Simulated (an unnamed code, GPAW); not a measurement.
# LiTaO2 (model structure): what the settings do to the optical spectrum

How far do the settings move the optical read-outs of LiTaO2 (model structure)? The structure is a model built here, which may or may not match a known phase. It was built so: All S replaced by O and V replaced by Ta in the P-3m1 structure of LiVS2. The cell is first relaxed with the unnamed code.

Main program and level: GPAW 26.7.0; DFT, PBE, plane-wave PAW (GPAW data sets), scalar-relativistic, RPA, optical limit.

## 1. Starting point

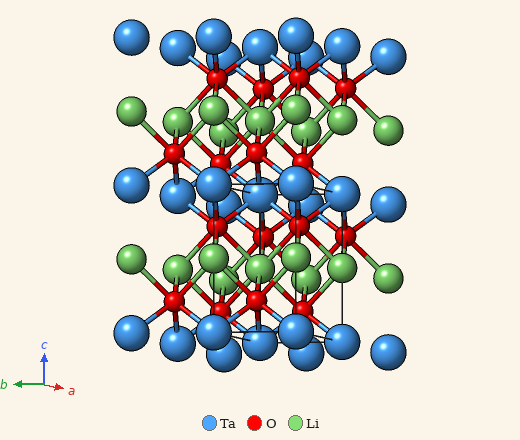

Start, viewed from a free direction; tantalum blue, oxygen red, lithium green. 2×2×2 cells are drawn. Bonds to atoms that aren't drawn are left out. Some periodic images of atoms are drawn too.

## 2. Relaxation

Spectra hang on bond lengths, so the cell is first brought to its minimum.

This step: DFT, PBE, plane-wave PAW, default files, scalar-relativistic, relaxation (unnamed code).

input.yaml

```yaml
crystal:
  lattice:
    - [3.0023397798, 0.0, 0.0]
    - [-1.5011698899, 2.6001025201, 0.0]
    - [0.0, 0.0, 5.45178291]
  atoms:
    - { symbol: Ta, position: [0.0, 0.0, 0.0] }
    - { symbol: O, position: [0.6666666667, 0.3333333333, 0.765] }
    - { symbol: O, position: [0.3333333333, 0.6666666667, 0.235] }
    - { symbol: Li, position: [0.0, 0.0, 0.5] }
kpoints:
  mp_grid: { grid: [9, 9, 4] }
scf:
  occupations: { method: fermi_dirac, width: 0.05 }
hamiltonian:
  xc: pbe
output:
  forces: true
  stress: true
relax:
  f_tol: 0.02
  max_steps: 50
  cell: {}
```

Started as:

```sh
dft run input.yaml --threads 1 --pin off --max-ram 4096MiB --backend cpu --events-out ev --progress --plain --runs-dir out
```

Numbers of over 12 decimals in the logs are rounded to 6 here.

Log:

```text
Engine: dft, aarch64-unknown-linux-gnu
Pseudopotentials: kind: paw
Pseudopotential: Ta, paw, valence charge 13, recommended cutoff 420 eV (normal), Ta.paw
Pseudopotential: O, paw, valence charge 6, recommended cutoff 420 eV (normal), O.paw
Pseudopotential: Li, paw, valence charge 3, recommended cutoff 420 eV (normal), Li.paw
Functional definition: PBE
  parameter kappa = 0.804
[...]
F+E_penalty+E_count = -11275.33501328 eV   max|allowed force component| = 3.269e-3 eV/Å   (the final SCF, on the basis selected at the relaxed cell)
  cell:  # Å, volume = 39.3216 Å³
    - [2.853370, 0.0, 0.0]
    - [-1.426685, 2.471091, 0]
    - [0.0, 0, 5.576785]
  atoms:
    - { symbol: Ta, position: [0, 0, 0.0] }
    - { symbol: O, position: [0.666667, 0.333333, 0.744626] }
    - { symbol: O, position: [0.333333, 0.666667, 0.255374] }
    - { symbol: Li, position: [0, 0, 0.5] }
[key lines of the parts left out:]
SCF converged after 6 iterations
Free energy (F): -11275.335013 eV
Fermi energy:    13.400181 eV
P = ⅓ Tr σ = 0.0336 GPa (0.336 kbar)
```

Run time: 15 s. Hardware: 1 thread of Arm Neoverse V1, shared host; peak memory 0.34 GiB.

Relaxation path:

```tsv
step	energy less that of the first step (eV)	largest force component (eV/Å)	pressure (GPa)	volume (Å³)
1	0.0000	1.4380	-3.80	42.56
2	-0.4059	0.0449	-1.97	40.16
3	-0.4225	0.0007	-0.08	39.39
4	-0.4227	0.0064	0.06	39.38
5	-0.4226	0.0025	0.02	39.40
6*	-0.4169	0.0026	-0.30	39.40
7	-0.4173	0.0032	0.04	39.32
8*	-0.4171	0.0033	0.03	39.32
```

Relaxation steps marked * repeat the geometry before them on a plane-wave basis chosen anew for their cell, so energy and pressure can jump there.

The run keeps the 12 symmetry operations that it works with, so distortions that break them were not tested.

```tsv
conventional cell, symmetrised	before	after	change
a (Å)	3.002	2.853	-5.0 %
b (Å)	3.002	2.853	-5.0 %
c (Å)	5.452	5.577	+2.3 %
volume (Å³/atom)	10.64	9.83	-7.6 %
```

The atoms that moved most (Å, as changes of fractional coordinates times the final cell):

```tsv
atom	dx	dy	dz	length
O3	0.000	0.000	0.114	0.114
O2	0.000	0.000	-0.114	0.114
```

The relaxed structure:

```xyz
4
Lattice="2.8534 0.0000 0.0000 -1.4267 2.4711 0.0000 0.0000 0.0000 5.5768" Properties=species:S:1:pos:R:3 pbc="T T T"
Ta    0.0000    0.0000    0.0000
O     1.4267    0.8237    4.1526
O     0.0000    1.6474    1.4242
Li    0.0000    0.0000    2.7884
```

The relaxation ends with a largest force component of 0.0033 eV/Å and a pressure of 0.03 GPa.

## 3. Ground state

The self-consistent density comes first; it also tells whether there is a gap, which decides the occupations and the need for a Drude term.

This step: DFT, PBE, plane-wave PAW (GPAW data sets), scalar-relativistic, ground state (GPAW 26.7.0).

gs.py

```python
from ase import Atoms
from ase.dft.bandgap import bandgap
from gpaw import GPAW, PW, FermiDirac

atoms = Atoms(['Ta', 'O', 'O', 'Li'],
              cell=[[2.853370074491, 0.000000000029, 0.000000000000],
                    [-1.426685037271, 2.471090970893, 0.000000000000],
                    [0.000000000000, 0.000000000000, 5.576784711400]],
              scaled_positions=[[0.000000000000, 0.000000000000, 0.000000000000],
                                [0.666666666667, 0.333333333333, 0.744625672300],
                                [0.333333333333, 0.666666666667, 0.255374327700],
                                [0.000000000000, 1.000000000000, 0.500000000000]],
              pbc=[True, True, True])
atoms.calc = GPAW(mode=PW(500), xc='PBE', kpts={'size': (9, 9, 4), 'gamma': True},
                  occupations=FermiDirac(0.05), maxiter=150, txt='gs.txt')
print('energy (eV)', atoms.get_potential_energy())
print('Fermi level (eV)', atoms.calc.get_fermi_level())
print('valence electrons', atoms.calc.get_number_of_electrons())
print('gap (eV)', bandgap(atoms.calc, output=None)[0])
print('direct gap (eV)', bandgap(atoms.calc, direct=True, output=None)[0])
atoms.calc.write('gs.gpw')
```

Started as:

```sh
OMP_NUM_THREADS=1 python gs.py
```

Log:

```text
__  _  _
 | _ |_)|_||  |
 |__||  | ||/\| - 26.7.0

Versions:
  Python: 3.12.14
  ASE:    3.29.0
  Numpy:  2.5.5
  Scipy:  1.18.1
  Libxc:  7.0.0

Input parameters:
  mode=PW(ecut=500.0),
  kpts=MonkhorstPack(size=(9, 9, 4), gamma=True),
  maxiter=150,
  occupations=Occupations(name='fermi-dirac', width=0.05, fixmagmom=False),
  xc=XC(name='PBE')

Diagonalizing LCAO Hamiltonian
Converting LCAO to pw mode

[...]
| band index |      eig [eV] | occ [0-2] |
|          0 |       -59.334 |     2.000 |
|        ... |               |           |
|          5 |        -9.966 |     2.000 |
|          6 |         0.929 |     2.000 |
[...]
|         18 |        15.616 |     0.000 |
|         19 |        18.861 |     0.000 |

No gap
No difference between direct/indirect transitions

--- standard output ---
energy (eV) -29.788810
Fermi level (eV) 9.293295
valence electrons 26.0
gap (eV) 0.0
direct gap (eV) 0.0
[key lines of the parts left out:]
Converged in 9 steps
Free energy:     -29.791780
dipole moment: (-5.929627, -10.270415, -19.980860)  # |e|*Ang
```

This step gave:

```
energy       : -29.79 eV
Fermi energy : 9.293 eV
electrons    : 26
```

There are states at the Fermi level within the smearing, so the occupations stay smeared and the carriers get a Drude term.

## 4. Bands for the response

At the fixed density, many empty bands are solved on the mesh of the response, since the spectrum sums over them.

This step: DFT, PBE, plane-wave PAW (GPAW data sets), scalar-relativistic, bands at fixed density (GPAW 26.7.0).

nscf.py

```python
from ase.dft.bandgap import bandgap
from gpaw import GPAW, FermiDirac

calc = GPAW('gs.gpw').fixed_density(kpts={'size': (13, 13, 6), 'gamma': True}, nbands=40, convergence={'bands': 34},
                                    occupations=FermiDirac(0.05), txt='nscf.txt')
print('gap (eV)', bandgap(calc, output=None)[0])
print('direct gap (eV)', bandgap(calc, direct=True, output=None)[0])
print('top band over the Fermi level (eV)', min(calc.get_eigenvalues(kpt=k)[33] for k in range(len(calc.get_ibz_k_points()))) - calc.get_fermi_level())
calc.write('full.gpw', mode='all')
```

Started as:

```sh
OMP_NUM_THREADS=1 python nscf.py
```

Log:

```text
Diagonalizing LCAO Hamiltonian
Converting LCAO to pw mode
convergence criteria:
- Maximum integral of absolute [eigenst]ate change: 4e-08 eV^2 / valence electron
maximum number of iterations: 150

SCF iterations
|iter     |      energy | eigst |  dens |
|iter:   1||             | +3.02 |       |
|iter:   2||             | +1.46 |       |
|iter:   3||             | +0.54 |       |
[...]
|iter:  11||             | -6.14 |       |
|iter:  12||             | -6.97 |       |
|iter:  13||             | -7.57c|       |
SCF steps: 13
  __  _  _
 | _ |_)|_||  |
 |__||  | ||/\| - 26.7.0

Versions:
  Python: 3.12.14
  ASE:    3.29.0
  Numpy:  2.5.5
  Scipy:  1.18.1
  Libxc:  7.0.0

Input parameters:
  mode=PW(ecut=500.0),
  convergence={'bands': 34},
  gpts=array([15, 15, 30]),
  kpts=MonkhorstPack(size=(13, 13, 6), gamma=True),
  maxiter=150,
  nbands=40,
  occupations=Occupations(name='fermi-dirac', width=0.05, fixmagmom=False),
  parallel={},
  xc=XC(name='PBE')

--- standard output ---
gap (eV) 0.0
direct gap (eV) 0.0
top band over the Fermi level (eV) 26.143538
```

## 5. Dielectric function, RPA

Transitions between filled and empty bands, summed over the zone, give the optical response, so mesh, band count and broadening shape it.

The induced potential is part of this response.

This step: DFT, PBE, plane-wave PAW (GPAW data sets), scalar-relativistic, RPA, optical limit (GPAW 26.7.0).

df.py

```python
from gpaw.response.df import DielectricFunction

df = DielectricFunction('full.gpw', frequencies={'type': 'nonlinear', 'domega0': 0.03, 'omega2': 8},
                        ecut=60,
                        eta=0.2,
                        nbands=34,
                        rate=0.1,
                        txt='df.txt')
for direction in ['x', 'z']:
    df.get_dielectric_function(xc='RPA', direction=direction, filename=f'df_{direction}.csv')
```

Started as:

```sh
OMP_NUM_THREADS=1 python df.py
```

Log:

```text
Using integrator: PointIntegrator
NonLinearFrequencyDescriptor(from 0.000 to 100.485 eV, 541 points)
Nonperiodic BCs:  [False False False]
Using integrator: PointIntegrator
NonLinearFrequencyDescriptor(from 0.000 to 100.485 eV, 541 points)
Nonperiodic BCs:  [False False False]
Using integrator: PointIntegrator

Calculating chi0 body with:
    Ground state adapter containing:
    Number of spins: 1
    Number of kpoints: 1014
    Number of irreducible kpoints: 112
    Number of completely occupied states: 12
    Number of partially occupied states: 14

[...]
Integral kind: spectral function wings

Calculating drude chi0 with:
    Number of frequency points:541
    Plasma frequency decay rate: 0.1 eV

    Ground state adapter containing:
    Number of spins: 1
    Number of kpoints: 1014
    Number of irreducible kpoints: 112
    Number of completely occupied states: 12
    Number of partially occupied states: 14

Symmetries of q_c:
    Direct symmetries (Uq -> q): 12
    Indirect symmetries (TUq -> q): 0
In total 12 allowed symmetries.

112 groups of equivalent kpoints. 88.954635% reduction.

Integral kind: intraband
Plasma frequency:
[[3.29-0.j 0.  -0.j 0.  +0.j]
 [0.  -0.j 3.29-0.j 0.  -0.j]
 [0.  -0.j 0.  -0.j 0.55-0.j]]
```

The Im ε has structure finer than the step of the table below, so its rows give means over 1 eV, whole bins alone (the curve runs from 0.305 to 21.9 eV). Peaks (eV: height): E ∥ x 3.8: 2.27, 8.1: 6.27; E ∥ z 10.4: 4.49, 12.3: 5.13.

Sum at mesh points, not converged in k. Table of Im ε by photon energy; means over each step:

```tsv
photon energy (eV)	E ∥ x	E ∥ z
1	36.8	1.94
2	5.67	0.449
3	1.49	0.227
4	1.91	0.813
5	1.53	1.10
6	2.24	1.04
7	4.30	1.08
8	5.90	1.70
9	5.81	2.97
10	4.39	3.87
11	2.18	4.17
12	1.53	4.32
13	1.20	2.89
14	1.23	2.40
15	1.46	1.80
16	1.52	1.88
17	1.41	1.94
18	1.35	1.81
19	1.37	1.66
20	1.41	1.13
21	1.34	0.892
```

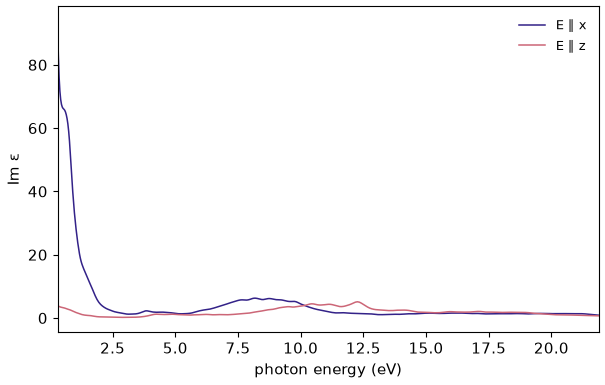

Im ε against photon energy.

## 6. ALDA kernel

The adiabatic LDA kernel adds short-range exchange and correlation to the response; in crystals it binds no excitons.

This step: DFT, PBE, plane-wave PAW (GPAW data sets), scalar-relativistic, linear-response TDDFT with the ALDA kernel, optical limit (GPAW 26.7.0).

df.py: that of step 5 with these lines changed.

```diff
@@ -9,2 +9,2 @@
 for direction in ['x', 'z']:
-    df.get_dielectric_function(xc='RPA', direction=direction, filename=f'df_{direction}.csv')
+    df.get_dielectric_function(xc='ALDA', direction=direction, filename=f'df_{direction}.csv')
```

Started as:

```sh
OMP_NUM_THREADS=1 python df.py
```

Log:

```text
Using integrator: PointIntegrator
NonLinearFrequencyDescriptor(from 0.000 to 100.485 eV, 541 points)
Nonperiodic BCs:  [False False False]
Using integrator: PointIntegrator
NonLinearFrequencyDescriptor(from 0.000 to 100.485 eV, 541 points)
Nonperiodic BCs:  [False False False]
Using integrator: PointIntegrator

Calculating chi0 body with:
    Ground state adapter containing:
    Number of spins: 1
    Number of kpoints: 1014
    Number of irreducible kpoints: 112
    Number of completely occupied states: 12
    Number of partially occupied states: 14

[...]
Integral kind: spectral function wings

Calculating drude chi0 with:
    Number of frequency points:541
    Plasma frequency decay rate: 0.1 eV

    Ground state adapter containing:
    Number of spins: 1
    Number of kpoints: 1014
    Number of irreducible kpoints: 112
    Number of completely occupied states: 12
    Number of partially occupied states: 14

Symmetries of q_c:
    Direct symmetries (Uq -> q): 12
    Indirect symmetries (TUq -> q): 0
In total 12 allowed symmetries.

112 groups of equivalent kpoints. 88.954635% reduction.

Integral kind: intraband
Plasma frequency:
[[3.29-0.j 0.  -0.j 0.  +0.j]
 [0.  -0.j 3.29-0.j 0.  -0.j]
 [0.  -0.j 0.  -0.j 0.55-0.j]]
```

The Im ε, E ∥ x has structure finer than the step of the table below, so its rows give means over 2 eV, whole bins alone (the curve runs from 0.305 to 21.9 eV). Peaks (eV: height): base run 3.8: 2.27, 8.1: 6.27; ALDA kernel 3.8: 2.29, 8.1: 6.33.

The runs together, line E ∥ x. The Im ε, E ∥ x by photon energy; means over each step:

```tsv
photon energy (eV)	base run	ALDA kernel
2	8.08	8.08
4	1.70	1.71
6	2.38	2.38
8	5.68	5.72
10	4.24	4.29
12	1.54	1.57
14	1.24	1.30
16	1.50	1.57
18	1.36	1.44
20	1.39	1.45
```

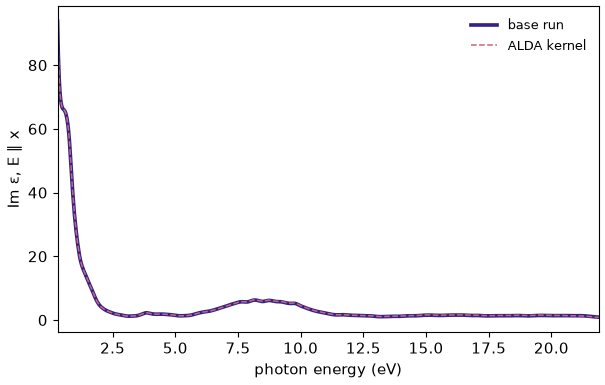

Im ε, E ∥ x, plotted against photon energy.

## 7. Outcome

In words: The carriers' damping of 0.1 eV is typed, not computed; it shapes the response at the lowest energies. The run has no spin polarisation; magnetic order or correlation, untested here, could change the spectrum. Spin-orbit coupling is left out although heavy atoms are present. In this version of GPAW the matrix elements of the optical limit are incomplete, which can lower ε − 1 by up to a tenth where first-row anions or d states rule, and shift it by more in d metals. GPAW's carrier term has the form −ωp²/(ω + i·rate)², which damps like twice the rate and fails at low energy, so the curves leave the lowest energies out. In the base run the sum runs over mesh points 0.20 Å⁻¹ apart with no interpolation, so peaks are partly noise of the mesh, and the Drude plasma energy, a sum over the Fermi surface, isn't converged.

[Machine, clock and banner lines and Python warnings are left out of the logs.]

[Logs are printed without paths, hosts, clocks, repeated set-up lines and the standing remarks that a program may print on its own settings, such as how far it seeks lower states.]

[Hosts, paths, dates, database ids (printed as entryN), source tags and the programs' standing remarks are cut or masked in the printed files.]
